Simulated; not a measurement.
**Single-point calculation, with input and output: C4H6Zn**

System: C4H6Zn.
Method: RKS B3LYP5/def2-TZVPP.

Some settings of this run were made unusual or wrong on purpose. The geometry comes from this level: PBE0-D4/def2-TZVP.

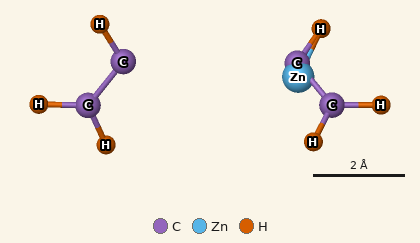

*The structure (ball-and-stick view, seen on its broad side). Sticks mark near contacts.*

Input:
```yaml
crystal:
  periodic: [false, false, false]
  atoms:
    - {symbol: C, position_ang: [0.433187, 2.695237, -0.386131]}
    - {symbol: C, position_ang: [0.707883, 1.558058, -1.026403]}
    - {symbol: Zn, position_ang: [-0.655693, -1.816390, 0.329265]}
    - {symbol: C, position_ang: [-0.705693, -1.866390, 0.029265]}
    - {symbol: C, position_ang: [-0.434969, -2.443345, 1.200768]}
    - {symbol: H, position_ang: [-0.221668, 2.737132, 0.481078]}
    - {symbol: H, position_ang: [0.849573, 3.653378, -0.694281]}
    - {symbol: H, position_ang: [1.378603, 1.642600, -1.882440]}
    - {symbol: H, position_ang: [-1.373128, -2.420166, -0.632301]}
    - {symbol: H, position_ang: [-0.851328, -3.408683, 1.485597]}
    - {symbol: H, position_ang: [0.216409, -1.987639, 1.942846]}
basis:
  gaussian: {orbitals: def2-TZVPP}
hamiltonian: {xc: {name: B3LYP5}}
output: {forces: true}
```

Run on 4 threads of Arm Neoverse V1, 23 GiB of memory available, shared host.

Command:
```bash
dft run in.yaml --threads 4 --pin off --events-out ev --progress --plain --max-ram 10444MiB
```

Output:
```
Functional definition: B3LYP5
  name "B3LYP5"
  cite "Stephens, Devlin, Chabalowski & Frisch, J. Phys. Chem. 98, 11623 (1994) doi:10.1021/j100096a001"
  cite "Becke, Phys. Rev. A 38, 3098 (1988) doi:10.1103/PhysRevA.38.3098"
  cite "Lee, Yang & Parr, Phys. Rev. B 37, 785 (1988) doi:10.1103/PhysRevB.37.785"
  cite "Vosko, Wilk & Nusair, Can. J. Phys. 58, 1200 (1980) doi:10.1139/p80-159"
  parameter a0 = 0.2
  parameter ax = 0.72
  parameter ac = 0.81
  exchange = (1 - a0 - ax)*slater_x + ax*b88_x + a0*exact_x
  correlation = (1 - ac)*vwn5_c + ac*lyp_c
1638 factors; their error is unknown
mean field evaluation 1: about -51174.5288 eV, gradient 2.0e2 eV
mean field evaluation 2: about -51017.2916 eV, gradient 2.2e2 eV
mean field evaluation 4: about -51201.0509 eV, gradient 4.6e1 eV
mean field evaluation 8: about -51208.4456 eV, gradient 1.3e1 eV
mean field evaluation 16: about -51209.0988 eV, gradient 5.0e-1 eV
a density is far from that of the atoms, so the factors are made again for it
1749 factors; integrals over basis functions are off by at most 1.2e-3 eV
mean field evaluation 32: about -51209.1005 eV, gradient 3.1e-3 eV
mean field -51209.10053616 eV, -1881.8997339288 hartree, gradient 3.4e-5 eV, S^2 0.000000; 0 other end points of the search recorded, 0 dependent functions left out
the calculation of the forces begins
reference -51209.10085232 eV, -1881.8997455473 hartree; 30, 30 occupied and 242, 242 virtual orbitals, 1749 factors
Total energy: -51209.10085232 eV, -1881.8997455473 hartree
Atom 0 at     0.433187     2.695237    -0.386131 Å, force    -0.294602    -1.253991     0.097810 eV/Å
Atom 1 at     0.707883     1.558058    -1.026403 Å, force     0.216469     1.108950     0.319367 eV/Å
Atom 2 at    -0.655693    -1.816390     0.329265 Å, force  1639.040032  1769.999166 10023.716566 eV/Å
Atom 3 at    -0.705693    -1.866390     0.029265 Å, force -1658.522366 -1676.524758 -10134.684615 eV/Å
Atom 4 at    -0.434969    -2.443345     1.200768 Å, force    30.284365   -83.909057   115.509735 eV/Å
Atom 5 at    -0.221668     2.737132     0.481078 Å, force     0.004516     0.057850     0.040287 eV/Å
Atom 6 at     0.849573     3.653378    -0.694281 Å, force     0.038980     0.084393    -0.125972 eV/Å
Atom 7 at     1.378603     1.642600    -1.882440 Å, force     0.013623    -0.643133    -0.156708 eV/Å
Atom 8 at    -1.373128    -2.420166    -0.632301 Å, force   -11.909413    -7.933739    -6.058387 eV/Å
Atom 9 at    -0.851328    -3.408683     1.485597 Å, force     1.387274     0.450415     1.275739 eV/Å
Atom 10 at     0.216409    -1.987639     1.942846 Å, force    -0.258878    -1.436096     0.066177 eV/Å
Dipole moment:    -0.108181    -0.940902     0.672564 e Å
```

What the run reported:

- outcome: converged
- total energy: −51209.1009 eV
- SCF solution under orbital rotations: stable
- largest force (length of the vector): 10405.444 eV/Å
- dipole moment: 5.58 D
- wall time: 12 s (CPU time 43 s)
- peak memory: 0.82 GiB

This input holds a deliberate fault: two atoms are placed far too close. The run converged all the same; its numbers are those of the faulty input and shouldn't be used.
